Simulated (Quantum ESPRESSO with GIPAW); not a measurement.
## HfO2: NMR parameters from first principles

Aim: the magnetic shielding of every site in HfO2.

Main program and level: Quantum ESPRESSO with GIPAW 8.0dev (patched build); DFT, PBEsol, plane-wave PAW (pslibrary 1.0.0 recipes), scalar-relativistic, GIPAW; a patched development version of the program.

**1. The structure**

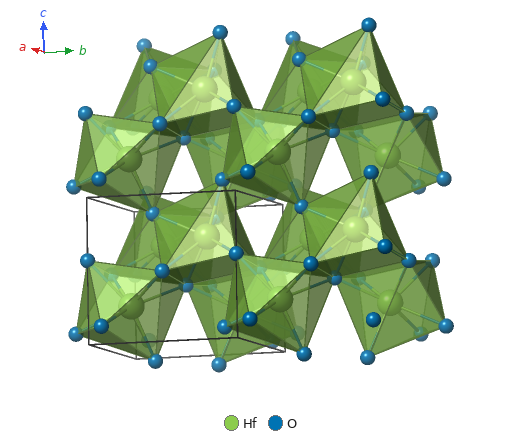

The cell as given, slightly off an axis (hafnium green, oxygen blue). 1×2×2 cells are drawn. Bonds to atoms that aren't drawn are left out. Some periodic images of atoms are drawn too.

The cell is a computed entry of the Materials Project; it need not be the form that is stable at ambient conditions.

This structure had its atoms relaxed beforehand (DFT, PBEsol, plane-wave PAW (pslibrary 1.0.0 recipes), Quantum ESPRESSO with GIPAW), starting from the database entry, since shieldings follow bond lengths closely.

**2. The SCF step**

First the ground state. The response equations take the occupied wavefunctions as exact, so conv_thr is set much tighter than for an energy. No empty states are asked for: the response is solved without them. The mesh has a spacing of 0.33 Å⁻¹ at most. The PAW files were made with ld1.x from the pslibrary 1.0.0 recipes, with GIPAW reconstruction switched on.

Contents of scf.in:

```
&control
  calculation = 'scf'
  prefix = 'x'
  outdir = './tmp/'
  pseudo_dir = './'
/
&system
  ibrav = 0
  nat = 12
  ntyp = 2
  ecutwfc = 55
  ecutrho = 330
  nbnd = 48
/
&electrons
  conv_thr = 1.0d-10
  mixing_beta = 0.7
  electron_maxstep = 100
/
ATOMIC_SPECIES
  Hf 178.490 Hf.pbesol-spn-kjpaw_psl.1.0.0-gipaw.UPF
  O 15.999 O.pbesol-n-kjpaw_psl.1.0.0-gipaw.UPF
CELL_PARAMETERS angstrom
  5.08031940 0.00000000 0.00000000
  0.00000000 5.16486745 0.00000000
  0.00000000 0.00000000 4.89088365
ATOMIC_POSITIONS crystal
  Hf 0.22755197 0.78304194 0.27291334
  Hf 0.72755197 0.71695806 0.72708666
  Hf 0.77244803 0.21695806 0.27291334
  Hf 0.27244803 0.28304194 0.72708666
  O 0.20138119 0.14932800 0.09924555
  O 0.70138119 0.35067200 0.90075445
  O 0.79861881 0.85067200 0.09924555
  O 0.29861881 0.64932800 0.90075445
  O 0.00000000 0.50000000 0.47701441
  O 0.50000000 0.00000000 0.52298559
  O 0.00000000 0.00000000 0.57023079
  O 0.50000000 0.50000000 0.42976921
K_POINTS automatic
  4 4 4 1 1 1
```

Started as:

```console
> mpirun -np 4 pw.x -nk 4 -in scf.in > scf.out
```

The program printed:

```text
using ibrav=0 with symmetry is DISCOURAGED, use correct ibrav instead

     bravais-lattice index     =            0
     lattice parameter (alat)  =       9.6004  a.u.
     unit-cell volume          =     866.0324 (a.u.)^3
     number of atoms/cell      =           12
     number of atomic types    =            2
     number of electrons       =        96.00
     number of Kohn-Sham states=           48
     kinetic-energy cutoff     =      55.0000  Ry
     charge density cutoff     =     330.0000  Ry
     scf convergence threshold =      1.0E-10
     mixing beta               =       0.7000
     number of iterations used =            8  plain     mixing
     Exchange-correlation= SLA-PW-PSX-PSC
                           (   1   4  10   8   0   0   0)
[...]
Hf               12.00   178.49000     Hf( 1.00)
     O                 6.00    15.99900     O ( 1.00)

      4 Sym. Ops. (no inversion) found ( 2 have fractional translation)
[...]
number of k points=     8
[...]
Dense  grid:    87735 G-vectors     FFT dimensions: (  60,  60,  54)

     Smooth grid:    47617 G-vectors     FFT dimensions: (  48,  48,  45)

     Initial potential from superposition of free atoms

     starting charge      95.9929, renormalised to      96.0000
     Starting wfcs are   72 randomized atomic wfcs

     Self-consistent Calculation

     iteration #  1     ecut=    55.00 Ry     beta= 0.70
     Davidson diagonalization with overlap
     ethr =  1.00E-02,  avg # of iterations =  1.0

     total energy              =   -3077.42980106 Ry
     estimated scf accuracy    <       4.17981692 Ry

     iteration #  2     ecut=    55.00 Ry     beta= 0.70
     Davidson diagonalization with overlap
     ethr =  4.35E-03,  avg # of iterations =  7.2

     total energy              =   -3079.20498154 Ry
     estimated scf accuracy    <       4.86328325 Ry

     iteration #  3     ecut=    55.00 Ry     beta= 0.70
     Davidson diagonalization with overlap
     ethr =  4.35E-03,  avg # of iterations =  2.0

     total energy              =   -3078.91413919 Ry
     estimated scf accuracy    <       1.01672532 Ry

[...]
c_bands:  1 eigenvalues not converged
[...]
total energy              =   -3079.88642232 Ry
[...]
iteration # 33     ecut=    55.00 Ry     beta= 0.70
     Davidson diagonalization with overlap
     ethr =  4.05E-13,  avg # of iterations =  2.0

     total energy              =   -3079.88642232 Ry
     estimated scf accuracy    <          1.7E-09 Ry

     iteration # 34     ecut=    55.00 Ry     beta= 0.70
     Davidson diagonalization with overlap
     ethr =  4.05E-13,  avg # of iterations =  6.0

     End of self-consistent calculation
     [one-electron energies left out]

!    total energy              =   -3079.88642232 Ry
     total all-electron energy =   -121793.883534 Ry
     estimated scf accuracy    <          4.6E-11 Ry

     The total energy is the sum of the following terms:
     one-electron contribution =     -85.88062620 Ry
     hartree contribution      =     109.74484266 Ry
     xc contribution           =    -224.60139614 Ry
     ewald contribution        =    -544.22284686 Ry
     one-center paw contrib.   =   -2334.92639577 Ry

     convergence has been achieved in  34 iterations
[...]
JOB DONE.
```

Elapsed: 98 s, on 4 MPI ranks of Arm Neoverse V1, shared host; peak memory 0.77 GiB; 6.5 min of CPU time.

It converged in 34 cycles to an estimated accuracy of 5e-11 Ry, on 8 irreducible k-points.

**3. Shieldings**

The job finds the current that a weak uniform field induces (applied as a long wave, q_gipaw) and the field that this current makes at each nucleus. On atoms with p or d valence electrons much of the paramagnetic part arises close to the nucleus, where the PAW partial waves rebuild the true states. pawproj makes the reconstruction use the PAW data sets' own projectors.

Contents of nmr.in:

```
&inputgipaw
  job = 'nmr'
  prefix = 'x'
  tmp_dir = './tmp/'
  restart_mode = 'from_scratch'
  verbosity = 'low'
  q_gipaw = 0.01
  spline_ps = .true.
  conv_threshold = 1.0d-11
  use_nmr_macroscopic_shape = .false.
  pawproj(1) = .true.
  pawproj(2) = .true.
/
```

Started as:

```console
> mpirun -np 4 gipaw.x -in nmr.in > nmr.out
```

The program printed:

```text
[banner, memory and clock lines left out]
[a note of our patched build left out]

     Parallelizing q-star over 1 images

     IMPORTANT: XC functional enforced from input :
     Exchange-correlation= PBESOL
                           (   1   4  10   8   0   0   0)
     Any further DFT definition will be discarded
     Please, verify this is what you really want

[...]
projs nearly linearly dependent: l=0  n1,n2= 1, 2  s=  0.99147125
[...]
alpha_pv=    120.6006 eV

     spline_ps is .false., expect some extrapolation errors

     q-space interpolation up to    66.00 Rydberg

     GIPAW job: nmr
     NMR macroscopic correction: no
[...]
Computing the magnetic susceptibility     isolve=0    ethr=  0.1000E-10
     Starting from scratch
     k-point #    1 of     8      pool #  1    cpu time:       1.3
[...]
End of magnetic susceptibility calculation

     f-sum rule (1st term):
          -100.3502          0.0000          0.0000
             0.0000       -100.3413          0.0000
             0.0000          0.0000       -100.3383

     f-sum rule (2nd term):
            -1.8117          0.0000          0.0000
             0.0000         -1.8227          0.0000
             0.0000          0.0000         -1.8300

     f-sum rule (should be  -102.1698):
          -102.1618          0.0000          0.0000
             0.0000       -102.1641          0.0000
             0.0000          0.0000       -102.1683

[... susceptibilities left out ...]
     Contributions to the NMR chemical shifts: -------------------------------

     Macroscopic shape contribution in ppm:                    0.00
             0.0000          0.0000          0.0000
             0.0000          0.0000          0.0000
             0.0000          0.0000          0.0000

     Core contribution in ppm:

     Atom  1  Hf  pos: (  0.227552  0.796074  0.262737)  core sigma:        8991.76
     Atom  2  Hf  pos: (  0.727552  0.728890  0.699975)  core sigma:        8991.76
     Atom  3  Hf  pos: (  0.772448  0.220569  0.262737)  core sigma:        8991.76
     Atom  4  Hf  pos: (  0.272448  0.287752  0.699975)  core sigma:        8991.76
     Atom  5  O   pos: (  0.201381  0.151813  0.095545)  core sigma:         270.50
     Atom  6  O   pos: (  0.701381  0.356508  0.867167)  core sigma:         270.50
     Atom  7  O   pos: (  0.798619  0.864829  0.095545)  core sigma:         270.50
     Atom  8  O   pos: (  0.298619  0.660134  0.867167)  core sigma:         270.50
     Atom  9  O   pos: (  0.000000  0.508321  0.459227)  core sigma:         270.50
     Atom 10  O   pos: (  0.500000  0.000000  0.503484)  core sigma:         270.50
     Atom 11  O   pos: (  0.000000  0.000000  0.548968)  core sigma:         270.50
     Atom 12  O   pos: (  0.500000  0.508321  0.413744)  core sigma:         270.50

     Bare contribution in ppm:

     Atom  1  Hf  pos: (  0.227552  0.796074  0.262737)  bare sigma:          29.04
[...]
Atom  2  Hf  pos: (  0.727552  0.728890  0.699975)  bare sigma:          29.04
[...]
Atom  3  Hf  pos: (  0.772448  0.220569  0.262737)  bare sigma:          29.04
[...]
Atom  4  Hf  pos: (  0.272448  0.287752  0.699975)  bare sigma:          29.04
[...]
Atom  5  O   pos: (  0.201381  0.151813  0.095545)  bare sigma:         -36.75
[...]
Atom  6  O   pos: (  0.701381  0.356508  0.867167)  bare sigma:         -36.75
[...]
Atom  7  O   pos: (  0.798619  0.864829  0.095545)  bare sigma:         -36.75
[...]
Atom  8  O   pos: (  0.298619  0.660134  0.867167)  bare sigma:         -36.75
[...]
Atom  9  O   pos: (  0.000000  0.508321  0.459227)  bare sigma:         -21.77
[...]
Atom 10  O   pos: (  0.500000  0.000000  0.503484)  bare sigma:         -21.77
[...]
Atom 11  O   pos: (  0.000000  0.000000  0.548968)  bare sigma:         -17.54
[...]
Atom 12  O   pos: (  0.500000  0.508321  0.413744)  bare sigma:         -17.54
[...]
Diamagnetic contribution in ppm:

     Atom  1  Hf  pos: (  0.227552  0.796074  0.262737)  dia sigma:         -46.92
[...]
Atom  2  Hf  pos: (  0.727552  0.728890  0.699975)  dia sigma:         -46.92
[...]
Atom  3  Hf  pos: (  0.772448  0.220569  0.262737)  dia sigma:         -46.92
[...]
Atom  4  Hf  pos: (  0.272448  0.287752  0.699975)  dia sigma:         -46.92
[...]
Atom  5  O   pos: (  0.201381  0.151813  0.095545)  dia sigma:          17.64
[...]
Atom  6  O   pos: (  0.701381  0.356508  0.867167)  dia sigma:          17.64
[...]
Atom  7  O   pos: (  0.798619  0.864829  0.095545)  dia sigma:          17.64
[...]
Atom  8  O   pos: (  0.298619  0.660134  0.867167)  dia sigma:          17.64
[...]
Atom  9  O   pos: (  0.000000  0.508321  0.459227)  dia sigma:          17.87
[...]
Atom 10  O   pos: (  0.500000  0.000000  0.503484)  dia sigma:          17.87
[...]
Paramagnetic contribution in ppm:

     Atom  1  Hf  pos: (  0.227552  0.796074  0.262737)  para sigma:       -6851.81
[...]
Atom  2  Hf  pos: (  0.727552  0.728890  0.699975)  para sigma:       -6851.81
[...]
Atom  3  Hf  pos: (  0.772448  0.220569  0.262737)  para sigma:       -6851.81
[...]
Atom  4  Hf  pos: (  0.272448  0.287752  0.699975)  para sigma:       -6851.81
[...]
Atom  5  O   pos: (  0.201381  0.151813  0.095545)  para sigma:        -153.14
[...]
Atom  6  O   pos: (  0.701381  0.356508  0.867167)  para sigma:        -153.14
[...]
Atom  7  O   pos: (  0.798619  0.864829  0.095545)  para sigma:        -153.14
[...]
Atom  8  O   pos: (  0.298619  0.660134  0.867167)  para sigma:        -153.14
[...]
Atom  9  O   pos: (  0.000000  0.508321  0.459227)  para sigma:        -119.06
[...]
Atom 10  O   pos: (  0.500000  0.000000  0.503484)  para sigma:        -119.06
[...]
Atom 11  O   pos: (  0.000000  0.000000  0.548968)  para sigma:        -109.91
[...]
Atom 12  O   pos: (  0.500000  0.508321  0.413744)  para sigma:        -109.91
[...]
Paramagnetic US occ-occ contribution in ppm:

     Atom  1  Hf  pos: (  0.227552  0.796074  0.262737)  para_oo sigma:         -24.33
[...]
Atom  2  Hf  pos: (  0.727552  0.728890  0.699975)  para_oo sigma:         -24.33
[...]
Atom  3  Hf  pos: (  0.772448  0.220569  0.262737)  para_oo sigma:         -24.33
[...]
Atom  4  Hf  pos: (  0.272448  0.287752  0.699975)  para_oo sigma:         -24.33
[...]
Atom  5  O   pos: (  0.201381  0.151813  0.095545)  para_oo sigma:          -0.06
[...]
Atom  6  O   pos: (  0.701381  0.356508  0.867167)  para_oo sigma:          -0.06
[...]
Atom  7  O   pos: (  0.798619  0.864829  0.095545)  para_oo sigma:          -0.06
[...]
Atom  8  O   pos: (  0.298619  0.660134  0.867167)  para_oo sigma:          -0.06
[...]
Atom  9  O   pos: (  0.000000  0.508321  0.459227)  para_oo sigma:          -0.13
[...]
Atom 10  O   pos: (  0.500000  0.000000  0.503484)  para_oo sigma:          -0.13
[...]
Atom 11  O   pos: (  0.000000  0.000000  0.548968)  para_oo sigma:           0.02
[...]
Atom 12  O   pos: (  0.500000  0.508321  0.413744)  para_oo sigma:           0.02
[...]
Paramagnetic US L_R Q_R contribution in ppm:

     Atom  1  Hf  pos: (  0.227552  0.796074  0.262737)  para_lq sigma:        2845.20
[...]
Atom  2  Hf  pos: (  0.727552  0.728890  0.699975)  para_lq sigma:        2845.20
[...]
Atom  3  Hf  pos: (  0.772448  0.220569  0.262737)  para_lq sigma:        2845.20
[...]
Atom  4  Hf  pos: (  0.272448  0.287752  0.699975)  para_lq sigma:        2845.20
[...]
Atom  5  O   pos: (  0.201381  0.151813  0.095545)  para_lq sigma:        -208.73
[...]
Atom  6  O   pos: (  0.701381  0.356508  0.867167)  para_lq sigma:        -208.73
[...]
Atom  7  O   pos: (  0.798619  0.864829  0.095545)  para_lq sigma:        -208.73
[...]
Atom  8  O   pos: (  0.298619  0.660134  0.867167)  para_lq sigma:        -208.73
[...]
Atom  9  O   pos: (  0.000000  0.508321  0.459227)  para_lq sigma:        -204.56
[...]
Atom 10  O   pos: (  0.500000  0.000000  0.503484)  para_lq sigma:        -204.56
[...]
Atom 11  O   pos: (  0.000000  0.000000  0.548968)  para_lq sigma:        -204.25
[...]
Atom 12  O   pos: (  0.500000  0.508321  0.413744)  para_lq sigma:        -204.25
[...]
Total NMR chemical shifts in ppm: ---------------------------------------
     (adopting the Simpson convention for anisotropy and asymmetry)-----------

     Atom  1  Hf  pos: (  0.227552  0.796074  0.262737)  Total sigma:        4942.95
          4644.6207         55.5048       -190.1260
            55.8959       4781.6078        112.5015
          -158.5704         24.7383       5402.6177

     Hf      1    anisotropy:    753.70    eta:    0.4364
[...]
Atom  2  Hf  pos: (  0.727552  0.728890  0.699975)  Total sigma:        4942.95
[... its tensor is left out ...]
     Atom  3  Hf  pos: (  0.772448  0.220569  0.262737)  Total sigma:        4942.95
[... its tensor is left out ...]
     Atom  4  Hf  pos: (  0.272448  0.287752  0.699975)  Total sigma:        4942.95
[... its tensor is left out ...]
     Atom  5  O   pos: (  0.201381  0.151813  0.095545)  Total sigma:        -110.54
          -193.9280         10.3871        -39.4843
            14.1600       -104.8045       -113.6433
           -35.7037        -98.2653        -32.8949

     O       5    anisotropy:    239.18    eta:    0.1900
[...]
Atom  6  O   pos: (  0.701381  0.356508  0.867167)  Total sigma:        -110.54
[... its tensor is left out ...]
     Atom  7  O   pos: (  0.798619  0.864829  0.095545)  Total sigma:        -110.54
[... its tensor is left out ...]
     Atom  8  O   pos: (  0.298619  0.660134  0.867167)  Total sigma:        -110.54
[... its tensor is left out ...]
     Atom  9  O   pos: (  0.000000  0.508321  0.459227)  Total sigma:         -57.13
           -63.0898         14.0631         -0.0000
            34.9096       -100.7568         -0.0000
             0.0000          0.0000         -7.5576

     O       9    anisotropy:    -83.52    eta:    0.7808
[...]
Atom 10  O   pos: (  0.500000  0.000000  0.503484)  Total sigma:         -57.13
[... its tensor is left out ...]
     Atom 11  O   pos: (  0.000000  0.000000  0.548968)  Total sigma:         -43.35
           -29.6158         36.1507          0.0000
            35.7294        -71.7853          0.0000
             0.0000          0.0000        -28.6491

     O      11    anisotropy:    -73.53    eta:    0.4002
[...]
Atom 12  O   pos: (  0.500000  0.508321  0.413744)  Total sigma:         -43.35
[... its tensor is left out ...]
```

The job ended after 10 min (4 MPI ranks; peak memory 0.45 GiB; 42 min of CPU time).

The f-sum rule is met to 0.0080 of 102.2 (0.008 %). Converged shieldings require that this miss be small, but a small miss does not prove them.

From the symmetric part of each tensor, with principal values σ11 ≤ σ22 ≤ σ33: σ_iso is their mean, the span is σ33 − σ11 and the skew 3(σ_iso − σ22)/span. (gipaw.x prints an anisotropy in another convention.)

```csv
site,atom no.,atoms in cell,σ_iso (ppm),span (ppm),skew
Hf,1,4,4943,863,0.49
O(1),5,4,-110.5,254.3,0.76
O(2),9,2,-57.1,105.3,-0.17
O(3),11,2,-43.4,83.3,-0.53
```

The macroscopic shape term is switched off. For a spherical sample the valence susceptibility of this run would add about 5 ppm to every site, a rough estimate, since the susceptibility converges slowly and lacks part of the PAW terms. Differences within the crystal don't depend on it, but shieldings of different compounds can't be compared to better than a few ppm without it.

In this run the largest span among the lighter atoms is that of O(1) (site symmetry 1), with principal values -205.4, -175.1 and 48.9 ppm.

How the isotropic values are made up (ppm). The core part is that of the free atom's core; bare is the current of the smooth valence states; the last two are what the PAW spheres add to the diamagnetic and the paramagnetic current:

```csv
site,core,bare,"reconstruction, dia","reconstruction, para"
Hf,8991.8,29.0,-46.9,-4030.9
O(1),270.5,-36.8,17.6,-361.9
O(2),270.5,-21.8,17.9,-323.7
O(3),270.5,-17.5,17.8,-314.1
```

17O and 177Hf also have a quadrupolar coupling here. It is not given: on PAW files the efg job of this gipaw.x leaves out the augmentation charge of neighbouring atoms and can miss by tens of per cent.

**4. NMR parameters by site**

Covalently bonded atoms count as neighbours within 1.18 times the sum of their radii. Otherwise a cation's neighbours lie within 1.2 times its shortest bond (1.3 for large cations, each anion's radius taken off where they differ), and an anion's are the cations that count it.

```csv
site,atom no.,atoms in cell,surroundings,bonds (Å),σ_iso (ppm)
Hf,1,4,HfO7,1.98 to 2.36,4943
O(1),5,4,bound to Hf3,1.98 to 2.36,-110.5
O(2),9,2,bound to Hf4,2.11 to 2.16,-57.1
O(3),11,2,bound to Hf4,2.15 to 2.17,-43.4
```

By surroundings the O shieldings are 3-coordinate: -110.5; 4-coordinate: -57.1 to -43.4 ppm.

**5. What the settings change**

Each row names what was changed: the structure as given shows what the relaxation did.

Changes of σ_iso (ppm) against the run above (PBEsol, cutoffs 55 and 330 Ry, mesh 4×4×4, 48 min). Times are CPU times of pw.x and gipaw.x together, on 4 MPI ranks of Arm Neoverse V1, shared host; on a shared host they are rough.

```csv
run,CPU time,f-sum miss,Hf,O(1),O(2),O(3)
structure as given,48 min,0.0053,+0.2,-8.4,-8.0,-0.8
```

**6. What came out**

```
17O shielding without shape term   : -110.5, -57.1, -43.4 ppm
177Hf shielding without shape term : 4943 ppm
```

In words: 17O has 3 sites, in the ratio 2:1:1: O(1) (bound to Hf3) at a shielding of -110.5, O(2) (bound to Hf4) at a shielding of -57.1 and O(3) (bound to Hf4) at a shielding of -43.4 ppm, shape term left out. A shift needs a reference, δ = σ_ref − σ, fixed on measured compounds; for 17O of this kind at this level too few were at hand, or they scattered too widely about a line, so none is given. A finer mesh and a higher cutoff were not carried through on these files. Spin-orbit coupling is missing, which matters for Hf and for the light atoms bound to such centres. The scalar-relativistic files are used with non-relativistic response operators, which weighs most on the heavy atoms' own shieldings. This build of gipaw.x prints that it is not audited and that its numbers are no references by themselves. It also reports spline_ps as false although the input sets it; why was not traced. pw.x warned of eigenvalues not converged in some cycles of 2 ground-state runs, which then met the threshold. 1 further run of this session failed or came with warnings and is not shown (1 cut off at the time limit).

[Banner, clock, file and message-heading lines were taken out of the pw.x and gipaw.x logs.]

[Logs are printed without paths, hosts, clocks, repeated set-up lines and the standing remarks that a program may print on its own settings, such as how far it seeks lower states.]

[Hosts, paths, dates, database ids (printed as entryN), source tags and the programs' standing remarks are cut or masked in the printed files.]

[Where no reference line passes its bar on scatter, no shift is given, so a measured shift of this compound may stand uncompared.]
